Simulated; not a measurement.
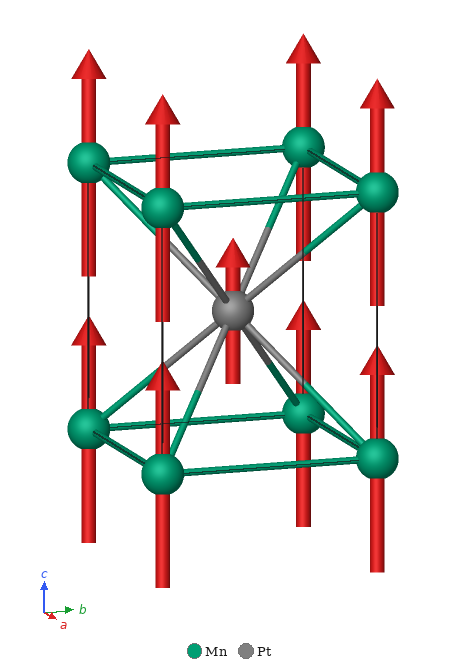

Drawn in the ball-and-stick manner and seen slightly off an axis. The edges of the simulation cell are marked. Arrows are the site magnetic moments above 0.25 μB; longer means larger, and red and blue are up and down (without spin-orbit coupling the axis itself is arbitrary).

This is the state reached for MnPt. Level of theory: DFT PBE, scalar-relativistic, plane waves, PAW. Settings were a kinetic-energy cutoff of 420 eV, k-point mesh 14×14×12, Gaussian smearing of 0.2 eV, collinear spins.

> Read the magnetic state from the picture.

Ferromagnetic (within this cell). Site moments: 1 Mn +3.8 μB and 1 Pt +0.4 μB. The net spin moment of the whole cell is 4.4 μB.

The structure was taken from a structure as deposited in the Crystallography Open Database. It was relaxed with DFT PBE, scalar-relativistic, plane waves, PAW under a constraint or pressure on the cell, so some stress remains.

The PBE cell relaxation behind this (2 atoms in its input) took 2 min on one thread of Intel Xeon Platinum 8375C (Ice Lake), with a peak memory of 0.62 GiB. The host was shared, and the program was a development build.
